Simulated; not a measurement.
# C2H9AlOS: one molecule under many settings

Aim: run C2H9AlOS under a spread of inputs, and see what each costs and gives.

Method: the settings change from run to run; program: unnamed code, Gaussian basis.

### Step 1. The geometry

The geometry comes from an earlier relaxation with PBE0-D4 in a triple-zeta def2 set; it is a stationary point, not always the lowest conformer.

SMILES `[CH3][Al-]([CH3])([OH])[SH2+]`, 14 atoms, charge 0, spin multiplicity 1.

Atoms are counted from 1 here; the program's logs count them from 0.

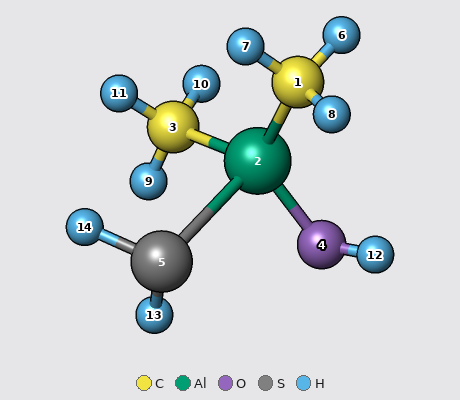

The geometry (carbon yellow, aluminium teal, oxygen purple, sulfur grey, hydrogen blue); atoms are numbered from 1 in the order of the file.

### Step 2. SPW92/def2-mTZVP

This run has charge -1, multiplicity 2, high accuracy.

The input, in.yaml:

```yaml
crystal:
  periodic: [false, false, false]
  atoms:
    - {symbol: C, position_ang: [-1.932951, 0.510269, 0.205984]}
    - {symbol: Al, position_ang: [-0.151361, -0.299910, 0.352595]}
    - {symbol: C, position_ang: [1.412273, 0.733174, 0.925429]}
    - {symbol: O, position_ang: [-0.016340, -2.002642, 0.603856]}
    - {symbol: S, position_ang: [0.456217, -0.554983, -2.188657]}
    - {symbol: H, position_ang: [-2.373507, 0.670757, 1.196363]}
    - {symbol: H, position_ang: [-1.897703, 1.490523, -0.281228]}
    - {symbol: H, position_ang: [-2.635764, -0.110362, -0.358764]}
    - {symbol: H, position_ang: [2.349342, 0.192968, 0.758273]}
    - {symbol: H, position_ang: [1.360453, 0.945981, 1.999004]}
    - {symbol: H, position_ang: [1.487284, 1.700963, 0.418531]}
    - {symbol: H, position_ang: [-0.789401, -2.562602, 0.640876]}
    - {symbol: H, position_ang: [1.526660, -1.295698, -1.858032]}
    - {symbol: H, position_ang: [1.191898, 0.552360, -2.385428]}
basis:
  gaussian: {orbitals: def2-mTZVP}
total_charge: -1
magnetization: {spin_polarized: true, initial_magnetization: 1}
hamiltonian: {xc: {name: SPW92}}
accuracy: high
output: {forces: true}
```

Launch:

```console
$ dft run in.yaml --threads 4 --pin off --events-out ev --progress --plain --max-ram 10444MiB
```

The log of the run:

```text
Functional definition: SPW92
  name "SPW92"
  cite "Dirac, Proc. Camb. Phil. Soc. 26, 376 (1930) doi:10.1017/S0305004100016108"
  cite "Slater, Phys. Rev. 81, 385 (1951) doi:10.1103/PhysRev.81.385"
  cite "Perdew & Wang, Phys. Rev. B 45, 13244 (1992) doi:10.1103/PhysRevB.45.13244"
  exchange = slater_x
  correlation = pw_c
2817 factors; integrals over basis functions are off by at most 9.9e-9 eV
mean field evaluation 1: about -21581.1260 eV, gradient 6.6e1 eV
mean field evaluation 2: about -21452.5387 eV, gradient 1.4e2 eV
mean field evaluation 4: about -21599.6535 eV, gradient 1.4e1 eV
mean field evaluation 8: about -21600.4973 eV, gradient 8.2e-1 eV
mean field evaluation 16: about -21600.4961 eV, gradient 1.4e-3 eV
mean field evaluation 32: about -21600.4961 eV, gradient 1.0e-8 eV
mean field -21600.49609406 eV, -793.8035901144 hartree, gradient 1.0e-8 eV, S^2 0.750496; 5 other end points of the search recorded, 0 dependent functions left out
the calculation of the forces begins
reference -21600.49609814 eV, -793.8035902646 hartree; 30, 29 occupied and 103, 104 virtual orbitals, 2817 factors
Total energy: -21600.49609814 eV, -793.8035902646 hartree
Atom 0 at    -1.932951     0.510269     0.205984 Å, force     0.277299    -0.061988     0.150140 eV/Å
Atom 1 at    -0.151361    -0.299910     0.352595 Å, force     0.013154    -0.029688    -0.517157 eV/Å
Atom 2 at     1.412273     0.733174     0.925429 Å, force    -0.353406    -0.205046     0.088764 eV/Å
Atom 3 at    -0.016340    -2.002642     0.603856 Å, force     1.110005     0.353750     0.245679 eV/Å
Atom 4 at     0.456217    -0.554983    -2.188657 Å, force    -2.285561    -1.026279     0.241090 eV/Å
Atom 5 at    -2.373507     0.670757     1.196363 Å, force    -0.177609     0.038487     0.412331 eV/Å
Atom 6 at    -1.897703     1.490523    -0.281228 Å, force     0.082100     0.422276    -0.278592 eV/Å
Atom 7 at    -2.635764    -0.110362    -0.358764 Å, force    -0.165085    -0.287225    -0.231203 eV/Å
Atom 8 at     2.349342     0.192968     0.758273 Å, force     0.310591    -0.220057    -0.181558 eV/Å
Atom 9 at     1.360453     0.945981     1.999004 Å, force    -0.040670     0.071092     0.446097 eV/Å
Atom 10 at     1.487284     1.700963     0.418531 Å, force     0.035639     0.361481    -0.357845 eV/Å
Atom 11 at    -0.789401    -2.562602     0.640876 Å, force    -1.012076    -0.584325    -0.054454 eV/Å
Atom 12 at     1.526660    -1.295698    -1.858032 Å, force     1.060905    -0.945666     0.406115 eV/Å
Atom 13 at     1.191898     0.552360    -2.385428 Å, force     1.144714     2.113189    -0.369405 eV/Å
Dipole moment:    -0.125259    -0.052041    -0.074552 e Å
```

It took 6 s on 4 threads of Arm Neoverse V2, shared host; peak memory 0.65 GiB.

Largest force 2.517 eV/Å, ⟨S²⟩ 0.750.

### Step 3. B2PLYP/def2-mTZVPP

Set apart from the defaults: atoms shaken by 0.15 Å.

The input, in.yaml:

```yaml
crystal:
  periodic: [false, false, false]
  atoms:
    - {symbol: C, position_ang: [-2.128296, 0.409799, 0.393388]}
    - {symbol: Al, position_ang: [-0.313593, -0.290770, 0.270980]}
    - {symbol: C, position_ang: [1.364382, 0.930699, 0.953720]}
    - {symbol: O, position_ang: [0.325492, -2.129715, 0.846031]}
    - {symbol: S, position_ang: [0.423632, -0.503607, -2.105450]}
    - {symbol: H, position_ang: [-2.550277, 0.341027, 1.449820]}
    - {symbol: H, position_ang: [-1.850865, 1.351366, -0.240928]}
    - {symbol: H, position_ang: [-2.699545, -0.049211, -0.472549]}
    - {symbol: H, position_ang: [2.273949, 0.398540, 1.078420]}
    - {symbol: H, position_ang: [1.166039, 0.900171, 1.685007]}
    - {symbol: H, position_ang: [1.576503, 1.654416, 0.469326]}
    - {symbol: H, position_ang: [-0.678950, -2.531978, 0.924935]}
    - {symbol: H, position_ang: [1.572525, -1.320090, -1.921823]}
    - {symbol: H, position_ang: [1.376802, 0.502487, -2.427836]}
basis:
  gaussian: {orbitals: def2-mTZVPP}
hamiltonian: {xc: {name: B2PLYP}}
output: {forces: true}
```

Launched as before.

The log of the run:

```text
Functional definition: B2PLYP
  name "B2PLYP"
  cite "Grimme, J. Chem. Phys. 124, 034108 (2006) doi:10.1063/1.2148954"
  cite "Becke, Phys. Rev. A 38, 3098 (1988) doi:10.1103/PhysRevA.38.3098"
  cite "Lee, Yang & Parr, Phys. Rev. B 37, 785 (1988) doi:10.1103/PhysRevB.37.785"
  parameter a = 0.53
  parameter c = 0.27
  exchange = (1 - a)*b88_x + a*exact_x
  correlation = (1 - c)*lyp_c + c*(mp2_os + mp2_ss)
1432 factors; integrals over basis functions are off by at most 1.4e-3 eV
mean field evaluation 1: about -21666.2112 eV, gradient 7.7e1 eV
mean field evaluation 2: about -21666.2367 eV, gradient 7.7e1 eV
mean field evaluation 4: about -21677.8914 eV, gradient 2.0e1 eV
mean field evaluation 8: about -21678.6454 eV, gradient 6.2e-1 eV
mean field evaluation 16: about -21678.6467 eV, gradient 2.7e-4 eV
mean field -21678.64672672 eV, -796.6755728926 hartree, gradient 7.7e-6 eV, S^2 0.000000; 0 other end points of the search recorded, 0 dependent functions left out
13 core orbitals not correlated: weight in the atoms' cores, before any rotation towards them, 1.000 or more for the frozen orbitals, at most 0.000 for the correlated occupied ones
reference -21678.64691111 eV, -796.6755796687 hartree; 16, 16 occupied and 127, 127 virtual orbitals, 1432 factors
second order -25.83013673 eV of doubles, -0.00000000 eV of singles
the calculation of the forces begins
Total energy: -21685.62104803 eV, -796.9318744731 hartree
Atom 0 at    -2.128296     0.409799     0.393388 Å, force     0.522142    -0.178561    -2.642544 eV/Å
Atom 1 at    -0.313593    -0.290770     0.270980 Å, force     3.947119    -1.444924     2.169337 eV/Å
Atom 2 at     1.364382     0.930699     0.953720 Å, force     4.286852   -10.090892   -25.038903 eV/Å
Atom 3 at     0.325492    -2.129715     0.846031 Å, force    -5.322178     1.249786    -0.888187 eV/Å
Atom 4 at     0.423632    -0.503607    -2.105450 Å, force     2.861538    -0.112888    -1.151122 eV/Å
Atom 5 at    -2.550277     0.341027     1.449820 Å, force     0.210706     0.903725    -1.902237 eV/Å
Atom 6 at    -1.850865     1.351366    -0.240928 Å, force    -0.881670    -0.420023     2.361839 eV/Å
Atom 7 at    -2.699545    -0.049211    -0.472549 Å, force    -0.213369    -0.165057     1.687358 eV/Å
Atom 8 at     2.273949     0.398540     1.078420 Å, force     1.072812    -1.293834    -0.893380 eV/Å
Atom 9 at     1.166039     0.900171     1.685007 Å, force    -9.067833     0.938233    31.146862 eV/Å
Atom 10 at     1.576503     1.654416     0.469326 Å, force     2.025337     9.875629    -5.434430 eV/Å
Atom 11 at    -0.678950    -2.531978     0.924935 Å, force     3.770797     0.891458    -0.115417 eV/Å
Atom 12 at     1.572525    -1.320090    -1.921823 Å, force    -1.678174     0.537626     0.143976 eV/Å
Atom 13 at     1.376802     0.502487    -2.427836 Å, force    -1.534077    -0.690276     0.556848 eV/Å
Dipole moment:    -0.127509     0.233524    -0.876505 e Å
```

Run time: 6.5 s. Hardware: 4 threads of Arm Neoverse V2, shared host; peak memory 0.65 GiB.

Largest force 32.454 eV/Å, dipole 4.40 D.

### Step 4. HSE06/6-31++G**

Set apart from the defaults: atoms shaken by 0.15 Å.

The input, in.yaml:

```yaml
crystal:
  periodic: [false, false, false]
  atoms:
    - {symbol: C, position_ang: [-1.867538, 0.461951, -0.300147]}
    - {symbol: Al, position_ang: [-0.085620, -0.483796, 0.408438]}
    - {symbol: C, position_ang: [1.253710, 0.989335, 0.701577]}
    - {symbol: O, position_ang: [0.032359, -1.891497, 0.832904]}
    - {symbol: S, position_ang: [0.408622, -0.654318, -2.130874]}
    - {symbol: H, position_ang: [-2.397081, 0.931725, 1.261927]}
    - {symbol: H, position_ang: [-1.861410, 1.694660, -0.057205]}
    - {symbol: H, position_ang: [-2.708439, -0.046607, -0.258616]}
    - {symbol: H, position_ang: [2.230340, 0.099844, 0.797118]}
    - {symbol: H, position_ang: [1.184948, 1.070844, 2.201173]}
    - {symbol: H, position_ang: [1.554399, 1.660085, 0.531622]}
    - {symbol: H, position_ang: [-0.923484, -2.515292, 0.413064]}
    - {symbol: H, position_ang: [1.609438, -1.289860, -1.841633]}
    - {symbol: H, position_ang: [1.193002, 0.598781, -2.339100]}
basis:
  gaussian: {orbitals: "6-31++G**"}
hamiltonian: {xc: {name: HSE06}}
output: {forces: true}
```

The command is unchanged.

The log of the run:

```text
Functional definition: HSE06
  name "HSE06"
  cite "Heyd, Scuseria & Ernzerhof, J. Chem. Phys. 118, 8207 (2003) doi:10.1063/1.1564060"
  cite "Krukau, Vydrov, Izmaylov & Scuseria, J. Chem. Phys. 125, 224106 (2006) doi:10.1063/1.2404663"
  cite "Heyd & Scuseria, J. Chem. Phys. 120, 7274 (2004) doi:10.1063/1.1668634"
  cite "Ernzerhof & Perdew, J. Chem. Phys. 109, 3313 (1998) doi:10.1063/1.476928"
  cite "Perdew, Burke & Ernzerhof, Phys. Rev. Lett. 77, 3865 (1996) doi:10.1103/PhysRevLett.77.3865"
  parent pbe
  parameter a = 0.25
  parameter omega = 0.11/bohr
  # The whole range is PBE's own exchange, as in plane waves. The composition of these papers is wPBEh.
  exchange = pbe_x - a*pbe_x_sr(omega) + a*exact_x_sr(omega)
  correlation = pbe_c
1394 factors; integrals over basis functions are off by at most 1.1e-3 eV
173 factors; integrals over basis functions are off by at most 1.2e-6 eV
mean field evaluation 1: about -21649.9404 eV, gradient 1.0e2 eV
mean field evaluation 2: about -21565.3495 eV, gradient 1.7e2 eV
mean field evaluation 4: about -21675.3021 eV, gradient 1.7e1 eV
mean field evaluation 8: about -21676.2491 eV, gradient 1.1e0 eV
mean field evaluation 16: about -21676.2523 eV, gradient 1.7e-4 eV
mean field -21676.25228044 eV, -796.5875786146 hartree, gradient 8.3e-6 eV, S^2 0.000000; 0 other end points of the search recorded, 0 dependent functions left out
the calculation of the forces begins
reference -21676.25239376 eV, -796.5875827790 hartree; 29, 29 occupied and 128, 128 virtual orbitals, 1394 factors
Total energy: -21676.25239376 eV, -796.5875827790 hartree
Atom 0 at    -1.867538     0.461951    -0.300147 Å, force     4.912793     5.411248     5.902876 eV/Å
Atom 1 at    -0.085620    -0.483796     0.408438 Å, force    -2.217630    15.223083    -4.729354 eV/Å
Atom 2 at     1.253710     0.989335     0.701577 Å, force   -11.243269   -34.925837    13.530309 eV/Å
Atom 3 at     0.032359    -1.891497     0.832904 Å, force    -3.826965   -15.089539     1.416167 eV/Å
Atom 4 at     0.408622    -0.654318    -2.130874 Å, force     2.955977     1.582869    -0.408935 eV/Å
Atom 5 at    -2.397081     0.931725     1.261927 Å, force     1.358188    -1.352083    -2.193860 eV/Å
Atom 6 at    -1.861410     1.694660    -0.057205 Å, force    -0.364683    -3.103110    -1.874848 eV/Å
Atom 7 at    -2.708439    -0.046607    -0.258616 Å, force    -5.120559    -2.051389    -0.957604 eV/Å
Atom 8 at     2.230340     0.099844     0.797118 Å, force    -2.173440     2.722661    -0.460477 eV/Å
Atom 9 at     1.184948     1.070844     2.201173 Å, force     0.000999    -0.103027    -4.176891 eV/Å
Atom 10 at     1.554399     1.660085     0.531622 Å, force    13.417736    30.753068    -8.382564 eV/Å
Atom 11 at    -0.923484    -2.515292     0.413064 Å, force     4.846429     2.901438     2.325047 eV/Å
Atom 12 at     1.609438    -1.289860    -1.841633 Å, force    -0.837242     0.180803    -0.424734 eV/Å
Atom 13 at     1.193002     0.598781    -2.339100 Å, force    -1.708335    -2.150184     0.434868 eV/Å
Dipole moment:     0.221442    -0.345093    -0.543658 e Å
```

It took 2.9 s on 4 threads of Arm Neoverse V2, shared host; peak memory 0.65 GiB.

Largest force 39.106 eV/Å, dipole 3.27 D.

### Step 5. PBE0/aug-cc-pVTZ

Set apart from the defaults: a grid of angular degree 23, high accuracy, the search for lower states set to full.

The input, in.yaml:

```yaml
crystal:
  periodic: [false, false, false]
  atoms:
    - {symbol: C, position_ang: [-1.932951, 0.510269, 0.205984]}
    - {symbol: Al, position_ang: [-0.151361, -0.299910, 0.352595]}
    - {symbol: C, position_ang: [1.412273, 0.733174, 0.925429]}
    - {symbol: O, position_ang: [-0.016340, -2.002642, 0.603856]}
    - {symbol: S, position_ang: [0.456217, -0.554983, -2.188657]}
    - {symbol: H, position_ang: [-2.373507, 0.670757, 1.196363]}
    - {symbol: H, position_ang: [-1.897703, 1.490523, -0.281228]}
    - {symbol: H, position_ang: [-2.635764, -0.110362, -0.358764]}
    - {symbol: H, position_ang: [2.349342, 0.192968, 0.758273]}
    - {symbol: H, position_ang: [1.360453, 0.945981, 1.999004]}
    - {symbol: H, position_ang: [1.487284, 1.700963, 0.418531]}
    - {symbol: H, position_ang: [-0.789401, -2.562602, 0.640876]}
    - {symbol: H, position_ang: [1.526660, -1.295698, -1.858032]}
    - {symbol: H, position_ang: [1.191898, 0.552360, -2.385428]}
basis:
  gaussian: {orbitals: aug-cc-pVTZ, final_grid: {core_spheres: 8, valence_spheres: 7, degree: 23}}
hamiltonian: {xc: {name: PBE0}}
accuracy: high
scf: {lower_state_search: full}
```

The command is unchanged.

The log of the run:

```text
Functional definition: PBE0
  name "PBE0"
  cite "Adamo & Barone, J. Chem. Phys. 110, 6158 (1999) doi:10.1063/1.478522"
  cite "Perdew, Burke & Ernzerhof, Phys. Rev. Lett. 77, 3865 (1996) doi:10.1103/PhysRevLett.77.3865"
  parent pbe
  parameter a = 0.25
  parameter kappa = 0.804
  parameter beta = 0.06672455060314922
  exchange = (1 - a)*pbe_x(kappa = kappa, mu = beta*pi^2/3) + a*exact_x
  correlation = pbe_c(beta = beta)
6795 factors; integrals over basis functions are off by at most 4.0e-9 eV
mean field evaluation 1: about -21674.3962 eV, gradient 9.6e1 eV
mean field evaluation 2: about -21674.6033 eV, gradient 9.6e1 eV
mean field evaluation 4: about -21691.2824 eV, gradient 3.1e1 eV
mean field evaluation 8: about -21693.1086 eV, gradient 1.7e0 eV
mean field evaluation 16: about -21693.1172 eV, gradient 4.2e-4 eV
mean field -21693.11723602 eV, -797.2073543008 hartree, gradient 9.8e-8 eV, S^2 0.000000; 0 other end points of the search recorded, 0 dependent functions left out
reference -21693.11724201 eV, -797.2073545208 hartree; 29, 29 occupied and 416, 416 virtual orbitals, 6795 factors
Total energy: -21693.11724201 eV, -797.2073545208 hartree
```

It took 57 s on 4 threads of Arm Neoverse V2, shared host; peak memory 7.9 GiB.

### Step 6. SVWN5/6-31++G**

in.yaml: that of step 5 with these lines changed.

```diff
@@ -18,5 +18,3 @@
 basis:
-  gaussian: {orbitals: aug-cc-pVTZ, final_grid: {core_spheres: 8, valence_spheres: 7, degree: 23}}
-hamiltonian: {xc: {name: PBE0}}
-accuracy: high
-scf: {lower_state_search: full}
+  gaussian: {orbitals: "6-31++G**"}
+hamiltonian: {xc: {name: SVWN5}}
```

Launched as before.

The log of the run:

```text
Functional definition: SVWN5
  name "SVWN5"
  cite "Dirac, Proc. Camb. Phil. Soc. 26, 376 (1930) doi:10.1017/S0305004100016108"
  cite "Slater, Phys. Rev. 81, 385 (1951) doi:10.1103/PhysRev.81.385"
  cite "Vosko, Wilk & Nusair, Can. J. Phys. 58, 1200 (1980) doi:10.1139/p80-159"
  exchange = slater_x
  correlation = vwn5_c
1584 factors; their error is unknown
mean field evaluation 1: about -21570.9382 eV, gradient 1.1e2 eV
mean field evaluation 2: about -21385.3986 eV, gradient 2.3e2 eV
mean field evaluation 4: about -21599.1984 eV, gradient 1.4e1 eV
mean field evaluation 8: about -21599.9304 eV, gradient 1.5e-1 eV
mean field evaluation 16: about -21599.8383 eV, gradient 6.4e-4 eV
mean field -21599.83828600 eV, -793.7794161143 hartree, gradient 7.6e-5 eV, S^2 0.000000; 0 other end points of the search recorded, 0 dependent functions left out
reference -21599.83838018 eV, -793.7794195752 hartree; 29, 29 occupied and 128, 128 virtual orbitals, 1584 factors
Total energy: -21599.83838018 eV, -793.7794195752 hartree
```

Run time: 0.95 s. Hardware: 4 threads of Arm Neoverse V2, shared host; peak memory 0.65 GiB.

### Step 7. wB97X-V/aug-pcseg-2

This run has charge -1, multiplicity 2, a point charge of 1.00 e beside it.

in.yaml: that of step 6 with these lines changed.

```diff
@@ -18,3 +18,5 @@
 basis:
-  gaussian: {orbitals: "6-31++G**"}
-hamiltonian: {xc: {name: SVWN5}}
+  gaussian: {orbitals: aug-pcseg-2, point_charges: [{charge: 1.00, position_ang: [6.346, 0.274, 0.260]}]}
+total_charge: -1
+magnetization: {spin_polarized: true, initial_magnetization: 1}
+hamiltonian: {xc: {name: wB97X-V}}
```

Launched as before.

The log of the run:

```text
Functional definition: wB97X-V
  name "wB97X-V"
  cite "Mardirossian & Head-Gordon, Phys. Chem. Chem. Phys. 16, 9904 (2014) doi:10.1039/C3CP54374A"
  cite "Becke, J. Chem. Phys. 107, 8554 (1997) doi:10.1063/1.475007"
  cite "Vydrov & Van Voorhis, J. Chem. Phys. 133, 244103 (2010) doi:10.1063/1.3521275"
  parameter omega = 0.3/bohr
  parameter cx = 0.167
  parameter cx1 = 0.603
  parameter cx2 = 1.194
  parameter css0 = 0.556
  parameter css1 = -0.257
  parameter cos0 = 1.219
  parameter cos1 = -1.850
  parameter b = 6.0
  parameter c = 0.01
  exchange = spin_sum(e_x_unif_sr(omega)*poly(b97_u_x, 1 - cx, cx1, cx2)) + cx*exact_x_sr(omega) + exact_x_lr(omega)
  correlation = spin_sum(e_c_pw_same_spin*poly(b97_u_same, css0, css1))
      + integral(e_c_pw_opposite_spin*poly(b97_u_opposite, cos0, cos1)) + vv10(b, c)
1808 factors; their error is unknown
820 factors; integrals over basis functions are off by at most 2.0e-5 eV
mean field evaluation 1: about -21700.4702 eV, gradient 3.9e1 eV
mean field evaluation 2: about -21702.7278 eV, gradient 3.4e1 eV
mean field evaluation 4: about -21707.1253 eV, gradient 1.8e0 eV
mean field evaluation 8: about -21707.2743 eV, gradient 1.3e-1 eV
mean field evaluation 16: about -21707.2628 eV, gradient 6.7e-3 eV
a density is far from that of the atoms, so the factors are made again for it
2893 factors; integrals over basis functions are off by at most 1.1e-3 eV
850 factors; integrals over basis functions are off by at most 2.0e-5 eV
mean field -21707.26164349 eV, -797.7271516877 hartree, gradient 2.7e-5 eV, S^2 0.750019; 0 other end points of the search recorded, 0 dependent functions left out
reference -21707.26164934 eV, -797.7271519030 hartree; 30, 29 occupied and 415, 416 virtual orbitals, 2893 factors
Total energy: -21707.26164934 eV, -797.7271519030 hartree
```

Run time: 92 s. Hardware: 4 threads of Arm Neoverse V2, shared host; peak memory 4.7 GiB.

⟨S²⟩ 0.750.

(Continued in part 2 of 2.)
